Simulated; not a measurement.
# C_Si (−2) in a 54-atom cell of SiC (F-43m), part 2 of 2

One charge state (−2) of a antisite in SiC (F-43m), run in a cell of 54 host atoms with 1 Si taken out and 1 C put in.

Plane-wave PAW DFT, r2SCAN; relaxation and single points of a defect supercell at fixed charge in a uniform background.

So far. Step 2 (Relaxing the atoms, r2SCAN): Among the atoms that came to bonding distance: C18–C35 1.70 Å (from 1.89); C30–C35 1.70 Å (from 1.89); C34–C35 1.70 Å (from 1.89).

### Step 3. Levels and charges at this geometry

Level of this step: plane-wave PAW DFT, r2SCAN; single point of a charged defect supercell on the structure relaxed with r2SCAN; PAW set soft_1.

This run also reports how far each state near the gap is spread.

File qm2.point/input.yaml:

```yaml
crystal:
  checkpoint: "../qm2.relax.run"
  host: checkpoint
total_charge: -2
basis:
  ecutwfc: 500
  xc_grid: 2
hamiltonian:
  xc: r2scan
  pseudopotentials: { kind: paw, paw: { folder: soft_1 } }
kpoints:
  mp_grid: { grid: [2, 2, 2], shift: [0.5, 0.5, 0.5] }
scf:
  occupations: { method: fixed }
  max_iter: 80
output:
  forces: true
  eigenvalues: true
  charged_corrections:
    epsilon: 7.06
    static_epsilon: 10.43
    defect_position: [0.333333, 0.666667, 0.666667]
  eigenstates: { localisation: true }
  populations: true
  band_densities: [{ bands: [v1, v1] }, { bands: [c1, c1] }]
  write_density: true
  write_potential: true
  volumetric_format: npy
checkpoint:
  read: "../qm2.relax.run"
  write: "../qm2.point.run"
  compress: false
  write_wavefunctions: false
  write_every: 100000
```

The run is started by

```sh
> dft run input.yaml --threads 4 --pin off --max-ram 7536MiB --backend cpu --events-out ev --progress --plain --runs-dir out
```

Numbers of over 12 decimals in the logs are rounded to 6 here.

Log:

```text
[...]
crystal.checkpoint: the structure is that of <dir>, a `relax` run, at its step 5: its result, under r2scan at a charge of -2 e; 54 atoms read, 0 with a starting moment; crystal.structure_sha256 for this input is
[...]
Crystal: 54 atoms, lattice volume = 558.142 Å³
Basis set: ecut = 500 eV, 14163 PW (Γ), exchange–correlation on 144×144×144 points (8 copies of the dense FFT grid, shifted against one another)
Bands: 163, of which v1, the nominal top of the filled ones, is band 109 counted from 1 (108 counted from 0)
Symmetry: 1 space group operations
[...]
k-points: 4 of 8 (time reversal used)
[...]
SCF iter   1: F=—  HF=-23651.273362 eV  |F-HF|=—  |Δ(HF+E_count)|=         —  Δρ=5.62e-7  dr2=1.59e-9  dr2_τ=1.07e-10  ethr=2.30e-12  ⟨swp⟩=3.0  Hψ=1531  notcnv=0
[...]
SCF iter   2: F=-23651.273362 eV  HF=-23651.273362 eV  |F-HF|=3.67e-10  |Δ(HF+E_count)|=  5.93e-10  Δρ=3.51e-7  dr2=6.19e-10  dr2_τ=1.24e-11  ethr=1.00e-12  ⟨swp⟩=7.0  Hψ=2762  notcnv=0
SCF 1 converged in 2 iterations: F = -23651.273362 eV  dr2 = 6.19e-10
[...]
SCF converged after 2 iterations
Free energy (F): -23651.273362 eV
[...]
Internal energy: -23651.273362 eV  (E = F + TS)
E sigma→0 (E₀):  -23651.273362 eV
Fermi energy:    11.944908 eV
[...]
--- Forces (eV/Å), atoms counted from 1 ---
  atom   1  Si    -0.00180989     0.00271458     0.00236699
  atom   2  C     -0.00148428    -0.00133419    -0.00072822
  [... 2 atoms left out ...]
  atom   5  Si    -0.00217952     0.00136145    -0.00011616
  [... 12 atoms left out ...]
  atom  18  C     -0.00349356     0.00198040     0.00993162
  [... 2 atoms left out ...]
  atom  21  Si    -0.00131210     0.00207095    -0.00138174
  [... 1 atom left out ...]
  atom  23  Si    -0.00153021     0.00511477    -0.00351600
  [... 6 atoms left out ...]
  atom  30  C     -0.00030380    -0.00305540    -0.00304239
  atom  31  Si    -0.00395643    -0.00526648     0.00371188
  [... 2 atoms left out ...]
  atom  34  C      0.01195047     0.00303883    -0.00681835
  atom  35  C     -0.00353778     0.01212729    -0.00134837
  atom  36  C      0.00367259    -0.00736164     0.00396499
  [... 16 atoms left out ...]
  atom  53  Si     0.00316231    -0.00400464    -0.00345748
  [... 1 atom left out ...]
  max |Σ_I F_I| component: 2.92e-3 eV/Å
--- Charged-cell corrections in eV (Makov–Payne, q = -2.000 e, ε = 7.060 of the electrons, 10.430 with the ions) ---
[...]
E_corr1          = +1.430985  (monopole, q²α_M/2εL)
  F Makov-Payne    = n/a  (the rows are of the electrons' constant alone; dft place-levels tells what screens the charge)
[...]
--- Band table (eV) ---
[...]
[... further k-points left out ...]
--- Löwdin populations: 54 sites ---
  site symbol       q [e]
     0     Si      2.9865
     1      C      4.9939
  [... 2 atoms left out ...]
     4     Si      3.0191
  [... 12 atoms left out ...]
    17      C      4.7168
  [... 2 atoms left out ...]
    20     Si      3.0190
  [... 1 atom left out ...]
    22     Si      3.0172
  [... 6 atoms left out ...]
    29      C      4.7167
    30     Si      3.0171
  [... 2 atoms left out ...]
    33      C      4.7169
    34      C      3.9244
    35      C      4.7199
  [... 16 atoms left out ...]
    52     Si      3.0171
  [... 1 atom left out ...]
  spilling = 0.010980 (of n_electrons = 218.000000)
--- Band densities, each state counted as filled ---
  window                                       electrons  max residual (eV)  cut levels
  bands: [v1, v1]                               2.000000             3.0e-9           0
  bands: [c1, c1]                               2.000000             1.8e-5           1
```

It took 24 s on 4 threads of Intel Xeon Platinum 8259CL at 2.50GHz (Skylake/Cascade Lake), shared host; peak memory 2.4 GiB.

From eigenstates.tsv, first k-point; energies on the run's zero. The participation number counts the atoms that a state is spread over, of 54; bands count from 0.

```csv
spin,band,energy (eV),occupation,participation,largest share on,share
both,103,8.494,2.00,40.0,C30,0.04
both,104,8.597,2.00,39.7,C36,0.05
both,105,8.597,2.00,39.7,C36,0.05
both,106,9.139,2.00,40.2,C36,0.04
both,107,9.139,2.00,40.2,C36,0.04
both,108,11.945,2.00,49.2,C35,0.03
both,109,12.041,0.00,49.9,Si51,0.03
both,110,12.041,0.00,49.9,Si21,0.03
both,111,12.282,0.00,36.4,C35,0.08
both,112,12.811,0.00,50.9,Si51,0.03
both,113,12.811,0.00,50.9,Si21,0.03
```

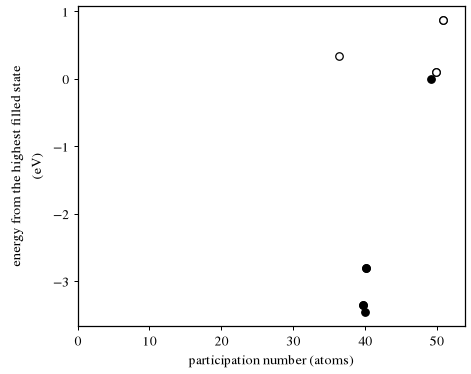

States next to the filling edge at the first k-point: energy against spread. Filled marks are occupied, open marks empty.

Under r2SCAN at the first k-point of a 2×2×2 shifted mesh, the highest filled state is spread over 49 of 54 atoms, and the lowest empty one, 0.10 eV above it, is spread over 50 of 54 atoms.

Valence electrons by atom (Löwdin), nearest atoms first, with the excess over far atoms of the same element, which can also hold differences between inequivalent host sites (the log counts sites from 0):

```csv
atom,distance from the centre (Å),electrons,excess
C35,0.01,3.924,-1.063
C36,1.69,4.720,-0.268
C34,1.70,4.717,-0.271
C18,1.70,4.717,-0.271
C30,1.71,4.717,-0.271
Si23,3.04,3.017,0.027
Si53,3.04,3.017,0.027
Si21,3.04,3.019,0.029
```

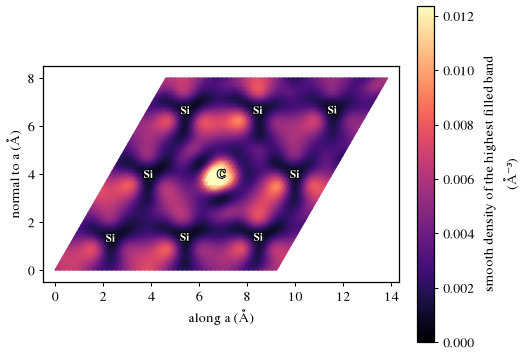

Smooth density of the highest filled band in the ac plane at fractional y = 0.667, through the centre, with atoms of Si and C within 0.45 Å of it.

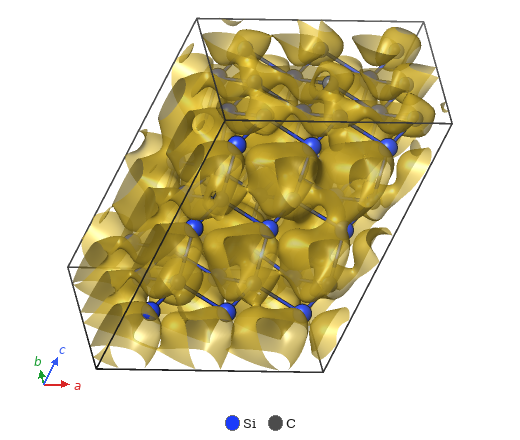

Surface of smooth density of the highest filled band = 0.0036 Å⁻³, which holds about 70 % of the integral of its size.

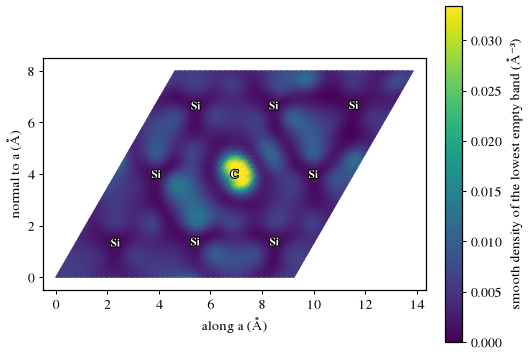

Smooth density of the lowest empty band in the ac plane at fractional y = 0.667, through the centre, with atoms of Si and C within 0.45 Å of it.

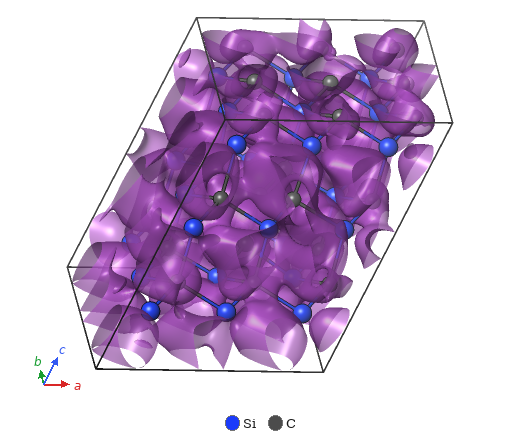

Surface of smooth density of the lowest empty band = 0.0035 Å⁻³, which holds about 70 % of the integral of its size.

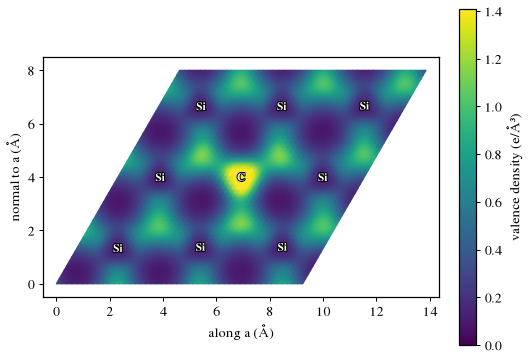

Valence density in the ac plane at fractional y = 0.667, through the centre, with atoms of Si and C within 0.45 Å of it. It is the smooth field of the valence electrons, not physical close to the nuclei.

From the caveats of place-levels on the r2SCAN run of this state at a 2×2×2 shifted mesh, each cut to its opening words:

- charge −2: it parts from the run at its places by a charge that spreads by about 3.6 Å along one vector (1.3 Å or more is wide), by its potential at epsilon 7.06, taken [...]
- charge −2: a band-filling correction moves a carrier to the host's band edge, which changes its energy by -1.943 eV
- charge −2: its alignment with the host at atomic sites is doubtful: the mean over the far sites moves by -0.2230 eV from their farther parts to their nearer, more than [...]

### Step 4. Outcome

```yaml
charge: −2
total_moment: none, the run has no spin polarisation
energy_gained_in_the_first_finished_relaxation_of_this_state_as_set_up: 2.45 eV, from the randomly displaced start
largest_displacement_from_the_ideal_sites: 0.19 Å
neighbours_of_c35: C 1.70, C 1.70, C 1.70, C 1.70, Si 3.04, Si 3.04, Si 3.04, Si 3.04, Si 3.04, Si 3.04, Si 3.04, Si 3.04, Si 3.04, Si 3.05 Å
move_of_c35_off_its_site: 0.00 Å
highest_filled_state_at_the_first_k_point: spread over 49 of 54 atoms
lowest_empty_state_at_the_first_k_point: 0.10 eV above it, spread over 50 of 54 atoms
```

In words: At charge −2 the cell relaxes by 2.45 eV from its start (a figure that depends in part on that start) in its first finished relaxation; after the last one (r2SCAN) atoms stand up to 0.19 Å from the ideal sites; at the first k-point the highest filled state is spread over 49 of 54 atoms and the lowest empty one lies 0.10 eV above it. place-levels (r2SCAN) holds charge −2 at 0 μB (lowest) and 2 μB (0.78 eV over the lowest), and puts (−1/−2) at 1.74 eV (with band filling) (no change of the lowest state) above the valence top, with a gap of 1.71 eV. The energy fell by 2.450 eV from the randomly displaced start; against the sites as typed, C30 ends farthest off, by 0.19 Å, once the mean shift is taken out. Against a neutral run at the same places, place-levels reads the difference in charge as wide (3.64 Å where it is widest against the cell, wide from 1.31 Å); the carrier so read can be that of either run. Under r2SCAN at a 2×2×2 shifted mesh, the place-levels run that reads this state adds a band-filling term of -1.94 eV, which it does where it finds carriers beyond a band edge of the host. Limits: r2SCAN makes the gap too small and tends to spread out bound carriers.

[Logs are printed without paths, hosts, clocks, repeated set-up lines and the standing remarks that a program may print on its own settings, such as how far it seeks lower states.]

[Hosts, paths, dates, database ids (printed as entryN), source tags and the programs' standing remarks are cut or masked in the printed files.]

[A defect's name tells the site on which it was built; relaxed atoms can leave that site.]

[For some hosts the program warned that the k-mesh of the response run may be too coarse for force constants and the static dielectric constant; such warnings are not shown here.]
